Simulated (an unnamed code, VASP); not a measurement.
# TePb: VASP beside the unnamed code

Aim: how closely do two programs agree when they are given the same cell, functional and k mesh?

Main program and level: unnamed code; plane waves, with VASP 6.6.1 beside it; band structure at HSE06 and band structure at HSE03.

## Step 1: Set-up

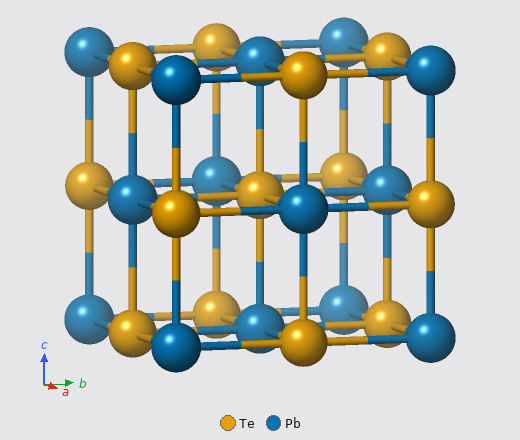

Start, viewed slightly off an axis; tellurium orange, lead blue. This picture shows the conventional cell, with its axes. Some periodic images of atoms are drawn too.

Structure file:

```cif
data_structure
_symmetry_space_group_name_H-M 'Fm-3m'
_symmetry_Int_Tables_number 225
_cell_length_a 6.4620
_cell_length_b 6.4620
_cell_length_c 6.4620
_cell_angle_alpha 90.000
_cell_angle_beta 90.000
_cell_angle_gamma 90.000
_cell_volume 269.84
loop_
_atom_site_label
_atom_site_type_symbol
_atom_site_symmetry_multiplicity
_atom_site_Wyckoff_symbol
_atom_site_fract_x
_atom_site_fract_y
_atom_site_fract_z
_atom_site_occupancy
Te1 Te 4 b 0.50000 0.00000 0.00000 1
Pb1 Pb 4 a 0.00000 0.00000 0.00000 1
```

## Step 2: unnamed code: band structure, HSE06

The unnamed code runs on its default PAW (the set named soft_2) files.

The same path points are solved in both programs, so levels can be compared one by one.

The input, input.yaml:

```yaml
crystal:
  lattice:
    - [0.0, 3.231, 3.231]
    - [3.231, 0.0, 3.231]
    - [3.231, 3.231, 0.0]
  atoms:
    - { symbol: Te, position: [0.5, 0.5, 0.5] }
    - { symbol: Pb, position: [0.0, 0.0, 0.0] }
hamiltonian:
  xc: { exchange: pbe, correlation: pbe, exx: { coeff: 0.25, omega: 0.2 } }
  pseudopotentials: { kind: paw }
kpoints:
  mp_grid: { grid: [4, 4, 4] }
  band_path:
    path:
      - [0.0, 0.0, 0.0]
      - [0.5, 0.0, 0.5]
      - [0.5, 0.2, 0.7]
      - [0.4, 0.35, 0.75]
      - [0.15, 0.15, 0.3]
      - [0.2, 0.2, 0.2]
      - [0.5, 0.5, 0.5]
      - [0.55, 0.4, 0.55]
      - [0.6, 0.25, 0.65]
      - [0.5, 0.25, 0.75]
      - [0.5, 0.5, 0.5]
      - [0.375, 0.375, 0.75]
      - [0.5, 0.0, 0.5]
    npoints: 1
scf:
  occupations: { method: gaussian, width: 0.02 }
  n_extra_bands: 7
output:
  forces: true
  stress: true
  eigenvalues: true
  write_density: true
  write_potential: true
  elf: true
  volumetric_format: npy
```

Started as:

```console
$ dft run input.yaml --threads 4 --pin off --max-ram 9216MiB --backend cpu --events-out ev --progress --plain --runs-dir out
```

Numbers of over 12 decimals in the logs are rounded to 6 here.

Output:

```text
Warning: output.stress: scf.convergence.dr2_threshold = 1e-7 eV (the SCF's general default) is looser than the 2e-10 eV advised for a printed stress (1e-10 eV for each atom of the cell: 2). What an SCF threshold leaves in a stress goes as its square root, and in the free energy as the threshold itself, and one threshold admits the most on a small cell: [figures from the program's tests cut] Set scf.convergence.dr2_threshold to 2e-10 eV or tighter. The threshold is an SCF's pass mark: one that does not reach it within its budget of iterations ends unconverged, or closes short of it on a stop that the run arms, and scf.convergence.dr2_threshold's page says what that costs each kind of run
Warning: output.stress: scf.exx.energy_threshold = 1e-6 eV is looser than the 2e-8 eV advised for a stress under a hybrid functional (1e-8 eV for each atom of the cell: 2). Every SCF of the exchange loop can meet its threshold on dr2 while the loop round them stops early: no threshold on dr2 bounds what that leaves in the stress. Set scf.exx.energy_threshold to 2e-8 eV or tighter. The threshold is the loop's pass mark: a loop that does not reach it within its budget of cycles ends unconverged, and scf.exx.energy_threshold's page has the law
scf.n_extra_bands = 7 over 15 filled bands (N_el = 30.0): the run solves 22 bands
Engine: dft, x86_64-unknown-linux-gnu
Pseudopotentials: kind: paw
Pseudopotential: Te, paw, valence charge 16, recommended cutoff 420 eV (normal), Te.paw
Pseudopotential: Pb, paw, valence charge 14, recommended cutoff 420 eV (normal), Pb.paw
Functional definition: unnamed
  parameter a_1 = 0.25
  parameter omega_1 = 0.2/angstrom
  exchange = pbe_x + (-a_1)*pbe_x_sr(omega_1) + a_1*exact_x_sr(omega_1)
  correlation = pbe_c
Crystal: 2 atoms, lattice volume = 67.459 Å³
Basis set: ecut = 420 eV, 1363 PW (Γ), exchange–correlation on 64×64×64 points (8 copies of the dense FFT grid, shifted against one another)
Bands: 22, of which v1, the nominal top of the filled ones, is band 15 counted from 1 (14 counted from 0)
Symmetry: 48 space group operations
Space group: Fm-3m (ITA 225), of the structure as read, at distance tolerance 4.1e-5 Å
k-points: 8 of 64
Non-local potential: Te, projectors of the file, l = 0: 2, l = 1: 2, l = 2: 2, l = 3: 2
Non-local potential: Pb, projectors of the file, l = 0: 2, l = 1: 2, l = 2: 2, l = 3: 2
PAW form: soft (Blöchl's): semilocal exchange-correlation on the pseudo side does not see the compensation charge
PAW frozen core: Te, regenerated for the run's functional, and the local potential with it (the file was generated under x = pbe(κ = 0.804, μ = 0.219515), c = pbe(β = 0.066725))
PAW frozen core: Pb, regenerated for the run's functional, and the local potential with it (the file was generated under x = pbe(κ = 0.804, μ = 0.219515), c = pbe(β = 0.066725))
PAW one-centre angular grid: Te, 590 points (default); XC on 64 Gauss nodes
PAW one-centre angular grid: Pb, 590 points (default); XC on 64 Gauss nodes
Initial density: superposition of atomic densities (neutral atoms: chi_scale 0, normalization atom), corrected by the library's trained network
Initial wavefunctions: pseudopotential atomic-orbital guess
Functional: x = pbe(κ = 0.804, μ = 0.219515), c = pbe(β = 0.066725), warm-up for x = pbe(κ = 0.804, μ = 0.219515) + 0.25 (exact − pbe) at short range (hse, ω = 0.2 Å⁻¹), c = pbe(β = 0.066725)
SCF iter   1: F=—  HF=-18887.157620 eV  |F-HF|=—  |Δ(HF+E_count)|=         —  Δρ=6.77e-4  dr2=3.60e-4  ethr=1.77e-3  ⟨swp⟩=14.0  Hψ=892  notcnv=0
preconditioner: auto → none  [insulator: Δε(μ)=0.729 eV  Ē_g=17.002 eV  σ=0.020 eV  W_gap=1.00  n_scr=14 (ndim 8)  ℏωp=20.2 eV  f_vac=0.014  D(μ)=0.00/eV (n_scr^D=0)]
SCF iter   2: F=—  HF=-18887.158210 eV  |F-HF|=—  |Δ(HF+E_count)|=   5.90e-4  Δρ=2.75e-4  dr2=5.62e-5  ethr=1.20e-6  ⟨swp⟩=5.0  Hψ=592  notcnv=0  defer=3
SCF iter   3: F=-18887.158258 eV  HF=-18887.158245 eV  |F-HF|=1.29e-5  |Δ(HF+E_count)|=   3.48e-5  Δρ=1.31e-4  dr2=1.09e-5  ethr=1.87e-7  ⟨swp⟩=3.6  Hψ=329  notcnv=0
SCF 1 stopped early in 3 iterations: F = -18887.158258 eV  dr2 = 1.09e-5
  greatest PAW one-centre occupation: 0.998 electrons in one spin orbital (limit 2), on the Te atom at site 0 (counted from 0), in its partial waves of l = 2
Initial density: handed on by an earlier stage of this run
Initial wavefunctions: those handed on with the density
Functional: x = pbe(κ = 0.804, μ = 0.219515) + 0.25 (exact − pbe) at short range (hse, ω = 0.2 Å⁻¹), c = pbe(β = 0.066725)
Exchange kernel: α = 0.2500, screened, ω = 0.2000 Å⁻¹, Wigner–Seitz truncation, v(0) = 1120.4729 eV·Å³, q-mesh 4×4×4, nearest image of the exchange supercell L = 18.28 Å, pair-density grid 18×18×18, without the augmentation charges, whose exchange is taken in its separable form by FFT convolution over the k-point mesh (sized by the pseudopotential files, 25×25×25 at the most), smooth part of the exact exchange by density-matrix convolution
Frozen-core exchange: fock
SCF iter   1: F=—  HF=-18895.290027 eV  |F-HF|=—  |Δ(HF+E_count)|=         —  Δρ=5.10e-3  dr2=1.51e-2  ethr=3.64e-7  ⟨swp⟩=8.5  Hψ=909  notcnv=0
preconditioner: auto → none  [insulator: Δε(μ)=1.114 eV  Ē_g=18.857 eV  σ=0.020 eV  W_gap=1.00  n_scr=14 (ndim 8)  ℏωp=20.2 eV  f_vac=0.013  D(μ)=0.00/eV (n_scr^D=0)]
SCF iter   2: F=—  HF=-18895.285244 eV  |F-HF|=—  |Δ(HF+E_count)|=   4.78e-3  Δρ=1.70e-3  dr2=1.91e-3  ethr=3.64e-7  ⟨swp⟩=4.1  Hψ=604  notcnv=0
SCF iter   3: F=—  HF=-18895.290359 eV  |F-HF|=—  |Δ(HF+E_count)|=   5.11e-3  Δρ=9.52e-4  dr2=7.20e-4  ethr=3.64e-7  ⟨swp⟩=4.1  Hψ=541  notcnv=0
iter 4 solved again at ethr=3.54e-8 eV; its pass at ethr=3.64e-7 eV (dr2=1.06e-5 eV) is discarded
SCF iter   4: F=—  HF=-18895.290147 eV  |F-HF|=—  |Δ(HF+E_count)|=   2.12e-4  Δρ=1.71e-4  dr2=2.33e-5  ethr=3.54e-8  ⟨swp⟩=3.1  Hψ=699  notcnv=0
SCF iter   5: F=—  HF=-18895.290221 eV  |F-HF|=—  |Δ(HF+E_count)|=   7.31e-5  Δρ=1.08e-4  dr2=1.50e-5  ethr=3.54e-8  ⟨swp⟩=4.0  Hψ=356  notcnv=0
SCF iter   6: F=-18895.290217 eV  HF=-18895.290217 eV  |F-HF|=1.03e-7  |Δ(HF+E_count)|=   3.93e-6  Δρ=1.69e-5  dr2=1.22e-6  ethr=3.54e-8  ⟨swp⟩=3.2  Hψ=324  notcnv=0
SCF 2 stopped early in 6 iterations: F = -18895.290217 eV  dr2 = 1.22e-6
hybrid outer 1: dexx = +5.752e-3 eV, tail = 5.60e-5 eV
Exchange kernel: α = 0.2500, screened, ω = 0.2000 Å⁻¹, Wigner–Seitz truncation, v(0) = 1120.4729 eV·Å³, q-mesh 4×4×4, nearest image of the exchange supercell L = 18.28 Å, pair-density grid 18×18×18, without the augmentation charges, whose exchange is taken in its separable form by FFT convolution over the k-point mesh (sized by the pseudopotential files, 25×25×25 at the most), smooth part of the exact exchange by density-matrix convolution
Frozen-core exchange: fock
SCF iter   1: F=—  HF=-18895.290172 eV  |F-HF|=—  |Δ(HF+E_count)|=         —  Δρ=3.79e-5  dr2=1.68e-6  ethr=9.34e-7  ⟨swp⟩=4.0  Hψ=412  notcnv=0
preconditioner: auto → none  [insulator: Δε(μ)=1.131 eV  Ē_g=18.842 eV  σ=0.020 eV  W_gap=1.00  n_scr=14 (ndim 8)  ℏωp=20.2 eV  f_vac=0.013  D(μ)=0.00/eV (n_scr^D=0)]
SCF iter   2: F=—  HF=-18895.290172 eV  |F-HF|=—  |Δ(HF+E_count)|=   3.67e-7  Δρ=1.45e-5  dr2=8.11e-8  ethr=5.37e-9  ⟨swp⟩=4.0  Hψ=413  notcnv=0
SCF iter   3: F=-18895.290172 eV  HF=-18895.290172 eV  |F-HF|=1.88e-9  |Δ(HF+E_count)|=   1.58e-7  Δρ=2.88e-6  dr2=4.67e-9  ethr=1.64e-10  ⟨swp⟩=4.4  Hψ=492  notcnv=0  defer=1
SCF 3 converged in 3 iterations: F = -18895.290172 eV  dr2 = 4.67e-9
  Residual-converged pass: ⟨swp⟩=3.1  Hψ=375  notcnv=0  max |occ|·‖R‖ = 2.0e-6 eV (tolerance 2.4e-6 eV)  dr2=4.62e-9  dr2_onsite=4.99e-10  max |Δocc| = 0.0e0
hybrid outer 2: dexx = +1.633e-7 eV, tail = 1.58e-8 eV, Δε = 2.89e-3 eV (about 1.10e-4 eV left of the loop's levels)
NSCF: frozen V_eff on 13 k-points
hybrid SCF converged: 2 outer / 9 inner (+3 warm-up), last move |dexx| = 1.63e-7 eV, tail = 1.58e-8 eV
Stability not checked: this state was not tested for a lower state beside it, because the functional holds exact exchange (a hybrid, or Hartree-Fock), whose exchange loop this test does not read (fock_operator; see scf.lower_state_search)
Free energy (F): -18895.290172 eV
Frozen-core exchange: fock
Harris-Foulkes:  -18895.290172 eV  (|F-HF|=1.88e-9)
Internal energy: -18895.290172 eV  (E = F + TS)
E sigma→0 (E₀):  -18895.290172 eV
Fermi energy:    9.003325 eV
--- Per-component energies (eV) ---
  E_band       = -373.214339
  E_kinetic    = 467.348663
  E_local      = -2383.781024  (includes V_loc(G=0)·N_el)
  E_nonlocal   = 38.453709
  E_hartree    = 1257.038033
  E_xc         = -275.875162
  E_vxc        = -189.780710  (∫ρ·V_xc dr)
  E_exx        = -76.956223  (= α·E_x^exact, valence–valence)
  E_paw        = -15068.750734  (= ΣΔE_a)
  E_vpaw       = -665.617164  (= ΣTr[D̂ρ^β])
  E_aug_tail   = -0.000149  (compensation charges beyond the density's cutoff)
  E_ewald      = -2852.919164
  E_core_change = 0.151880  (= ΣΔE_core)
  E_smearing   = -0.000000  (= −TS)
  E_closure    = -0.000002  (closes the sum)
  Σ components = -18895.290172   (vs F -18895.290172, Δ=0.00e0)
--- Forces (eV/Å), atoms counted from 1 ---
  atom   1  Te     0.00000000     0.00000000     0.00000000
  atom   2  Pb    -0.00000000    -0.00000000    -0.00000000
  max |Σ_I F_I| component: 2.56e-30 eV/Å
--- Stress (GPa, compression-positive) ---
        1.161128       0.000000      -0.000000
        0.000000       1.161128      -0.000000
       -0.000000      -0.000000       1.161128
  P = ⅓ Tr σ = 1.1611 GPa (11.611 kbar)
--- Band table (eV; the first three rows and the last of 8) ---
  k-point 0: bands = [... 11 lower, 2.5426, 6.8471, 6.8471, 6.8471, 13.1912, 13.1912, 13.1912, 14.8265, ... 3 higher]
  k-point 1: bands = [... 11 lower, 0.8370, 7.0252, 7.0252, 7.7306, 11.0284, 11.3582, 11.3582, 15.0007, ... 3 higher]
  k-point 2: bands = [... 11 lower, -0.9763, 7.3225, 7.3225, 8.4378, 9.5689, 10.0793, 10.0793, 17.5655, ... 3 higher]
  k-point 7: bands = [... 11 lower, -0.2408, 4.1451, 4.1451, 7.9669, 10.5566, 14.3026, 14.3026, 16.0824, ... 3 higher]
```

Wall time 34 s (4 threads of Intel Xeon Platinum 8175M at 2.50GHz (Skylake/Cascade Lake), shared host); peak memory 1 GiB; 2 min of CPU time.

Reading the cycles: dr2 is the Hartree energy of the density residual (eV), the measure of convergence; HF is the Harris–Foulkes estimate of the energy, which meets the free energy F at convergence.

## Step 3: VASP: band structure, HSE06

The same cell, functional, mesh and smearing now go to VASP, with its own data sets and cutoff.

Lines of VASP's logs that name or quote its potential files are left out.

The input, INCAR:

```
SYSTEM = TePb
PREC = Accurate
ENCUT = 407
EDIFF = 1E-06
NELM = 100
ISMEAR = 0
SIGMA = 0.02
LREAL = .FALSE.
ALGO = Normal
LHFCALC = .TRUE.
AEXX = 0.25
GGA = PE
HFSCREEN = 0.2
LASPH = .TRUE.
NBANDS = 16
PRECFOCK = Fast
LORBIT = 11
LWAVE = .FALSE.
LCHARG = .FALSE.
KPAR = 4
```

The input, POSCAR:

```
TePb
1.0
    0.0000000000      3.2310000000      3.2310000000
    3.2310000000      0.0000000000      3.2310000000
    3.2310000000      3.2310000000      0.0000000000
Te Pb
1 1
Direct
    0.5000000000      0.5000000000      0.5000000000
    0.0000000000      0.0000000000      0.0000000000
```

The input, KPOINTS:

```
Automatic mesh
0
Gamma
4 4 4
0 0 0
```

The input, KPOINTS_OPT:

```
Line mode
6
Line-mode
Reciprocal
  0.00000000   0.00000000   0.00000000 GAMMA
  0.50000000   0.00000000   0.50000000 X

  0.50000000   0.00000000   0.50000000 X
  0.50000000   0.25000000   0.75000000 W

  0.50000000   0.25000000   0.75000000 W
  0.37500000   0.37500000   0.75000000 K

  0.37500000   0.37500000   0.75000000 K
  0.00000000   0.00000000   0.00000000 GAMMA

  0.00000000   0.00000000   0.00000000 GAMMA
  0.50000000   0.50000000   0.50000000 L

  0.50000000   0.50000000   0.50000000 L
  0.62500000   0.25000000   0.62500000 U

  0.62500000   0.25000000   0.62500000 U
  0.50000000   0.25000000   0.75000000 W

  0.50000000   0.25000000   0.75000000 W
  0.50000000   0.50000000   0.50000000 L

  0.50000000   0.50000000   0.50000000 L
  0.37500000   0.37500000   0.75000000 K

  0.62500000   0.25000000   0.62500000 U
  0.50000000   0.00000000   0.50000000 X
```

Potentials, in the order of the species: Te and Pb_d (PBE family, release 64).

Started as:

```console
$ mpirun -np 4 vasp_std
```

Output:

```text
[banner, memory and clock lines left out]
running    4 mpi-ranks, on    1 nodes
 distrk:  each k-point on    1 cores,    4 groups
 distr:  one band on    1 cores,    1 groups

 POSCAR found type information on POSCAR TePb
 POSCAR found :  2 types and       2 ions
 LDA part: xc-table for (Slater+PW92), standard interpolation
 found WAVECAR, reading the header
 POSCAR, INCAR and KPOINTS ok, starting setup
 FFT: planning ... GRIDC
 FFT: planning ... GRID_SOFT
 FFT: planning ... GRID
 reading WAVECAR
 the WAVECAR file was read successfully
 initial charge from wavefunction
 entering main loop
       N       E                     dE             d eps       ncg     rms          rms(c)
DAV:   1    -0.898838402155E+01   -0.89884E+01   -0.11707E+00   264   0.999E+00    0.923E+00
DAV:   2    -0.899586186691E+01   -0.74778E-02   -0.35901E-02   288   0.130E+00    0.590E+00
DAV:   3    -0.899449620573E+01    0.13657E-02   -0.26567E-03   392   0.537E-01    0.367E+00
DAV:   4    -0.899416822608E+01    0.32798E-03   -0.64577E-04   352   0.233E-01    0.221E+00
DAV:   5    -0.899410935253E+01    0.58874E-04   -0.15052E-04   352   0.113E-01    0.133E+00
DAV:   6    -0.899408983788E+01    0.19515E-04   -0.19315E-05   344   0.494E-02    0.799E-01
DAV:   7    -0.899408406438E+01    0.57735E-05   -0.47902E-06   336   0.232E-02    0.477E-01
DAV:   8    -0.899408356166E+01    0.50272E-06   -0.18469E-06   336   0.113E-02
   1 F= -.89940836E+01 E0= -.89940836E+01  d E =-.237174E-27
 Start KPOINTS_OPT (optional k-point list driver)
k-point batch [1-8\60]
       N       E                     dE             ncg
DAV:   1     0.360267507708E+03   -0.27238E+04      256
DAV:   2    -0.975244230771E+03   -0.13355E+04      272
DAV:   3    -0.107237295282E+04   -0.97129E+02      360
DAV:   4    -0.107549436583E+04   -0.31214E+01      368
DAV:   5    -0.107557550898E+04   -0.81143E-01      384
DAV:   6    -0.107557659385E+04   -0.10849E-02      400
DAV:   7    -0.107557661197E+04   -0.18127E-04      352
DAV:   8    -0.107557661228E+04   -0.30467E-06      280
[...]
k-point batch [57-60\60]
       N       E                     dE             ncg
DAV:   1     0.252462452823E+04   -0.21976E+04      136
DAV:   2     0.187836617147E+04   -0.64626E+03      128
DAV:   3     0.182969112461E+04   -0.48675E+02      160
DAV:   4     0.182808215655E+04   -0.16090E+01      176
DAV:   5     0.182802825235E+04   -0.53904E-01      192
DAV:   6     0.182802540474E+04   -0.28476E-02      208
DAV:   7     0.182802536222E+04   -0.42530E-04      192
DAV:   8     0.182802536142E+04   -0.79566E-06      160
```

From OUTCAR (step 3):

```text
ion  position               nearest neighbor table
   1  0.500  0.500  0.500-   2 3.23   2 3.23   2 3.23   2 3.23   2 3.23   2 3.23
   2  0.000  0.000  0.000-   1 3.23   1 3.23   1 3.23   1 3.23   1 3.23   1 3.23

  LATTYP: Found a face centered cubic cell.
 ALAT       =     6.4620000000

 Subroutine GETGRP returns: Found 48 space group operations
 (whereof 48 operations were pure point group operations)

The static configuration has the point symmetry O_h .

 Found      8 irreducible k-points:

   k-points           NKPTS =      8   k-points in BZ     NKDIM =     64   number of bands    NBANDS=     16

   dimension x,y,z NGX =    30 NGY =   30 NGZ =   30
   dimension x,y,z NGXF=    60 NGYF=   60 NGZF=   60

   ENCUT  =  407.0 eV  29.91 Ry    5.47 a.u.   7.52  7.52  7.52*2*pi/ulx,y,z

   NELECT =      20.0000    total number of electrons

 k-points in reciprocal lattice and weights: Automatic mesh
   0.00000000  0.00000000  0.00000000       0.016
   0.25000000  0.00000000  0.00000000       0.125
   0.50000000  0.00000000  0.00000000       0.062
   0.25000000  0.25000000  0.00000000       0.094
   0.50000000  0.25000000  0.00000000       0.375
  -0.25000000  0.25000000  0.00000000       0.188
   0.50000000  0.50000000  0.00000000       0.047
  -0.25000000  0.50000000  0.25000000       0.094

  exchange ACFDT corr.  =         0.00000000  see jH, gK, PRB 81, 115126

 average (electrostatic) potential at core
       1 -84.3519       2 -85.9591

 E-fermi :   5.4966

 k-point     1 :       0.0000    0.0000    0.0000
  band No.  band energies     occupation
    ...
      6      -7.9436      2.00000
      7      -0.5864      2.00000
      8       3.7557      2.00000
      9       3.7557      2.00000
     10       3.7557      2.00000
     11      10.1205      0.00000
     12      10.1205      0.00000
     13      10.1205      0.00000
     14      11.7254      0.00000
     15      11.7254      0.00000
    ...

 k-point     2 :       0.2500    0.0000    0.0000
  band No.  band energies     occupation
    ...
      6      -7.3674      2.00000
      7      -2.2680      2.00000
      8       3.9328      2.00000
      9       3.9328      2.00000
     10       4.6278      2.00000
     11       7.9203      0.00000
     12       8.2805      0.00000
     13       8.2805      0.00000
     14      11.9121      0.00000
     15      12.9003      0.00000
    ...

 k-point     3 :       0.5000    0.0000    0.0000
  band No.  band energies     occupation
    ...
      6      -6.3536      2.00000
      7      -4.0660      2.00000
      8       4.2281      2.00000
      9       4.2281      2.00000
     10       5.3465      2.00000
     11       6.4392      0.00000
     12       7.0030      0.00000
     13       7.0030      0.00000
     14      14.5080      0.00000
     15      15.4062      0.00000
    ...

  energy-cutoff  :      407.00
  volume of cell :       67.46
      direct lattice vectors                 reciprocal lattice vectors
     0.000000000  3.231000000  3.231000000    -0.154750851  0.154750851  0.154750851
     3.231000000  0.000000000  3.231000000     0.154750851 -0.154750851  0.154750851
     3.231000000  3.231000000  0.000000000     0.154750851  0.154750851 -0.154750851

 POSITION                                       TOTAL-FORCE (eV/Angst)
 -----------------------------------------------------------------------------------
      3.23100      3.23100      3.23100         0.000000     -0.000000      0.000000
      0.00000      0.00000      0.00000        -0.000000      0.000000     -0.000000
 -----------------------------------------------------------------------------------
    total drift:                               -0.000000     -0.000001     -0.000000

  FREE ENERGIE OF THE ION-ELECTRON SYSTEM (eV)
  ---------------------------------------------------
  free  energy   TOTEN  =        -8.9940835617 eV

  energy  without entropy=       -8.9940835617  energy(sigma->0) =       -8.99408356

 total charge
# of ion       s       p       d       tot
------------------------------------------
    1        1.333   2.157   0.017   3.507
    2        1.494   0.536   9.839  11.869
--------------------------------------------------
tot          2.828   2.693   9.856  15.376

[... 3 further parts left out ...]
```

(Part 1 of 2 ends here.)

[Lines on the potential files, build, host, timing and source positions are cut from VASP's logs without a mark.]

[Logs are printed without paths, hosts, clocks, repeated set-up lines and the standing remarks that a program may print on its own settings, such as how far it seeks lower states.]

[Hosts, paths, dates, database ids (printed as entryN), source tags and the programs' standing remarks are cut or masked in the printed files.]
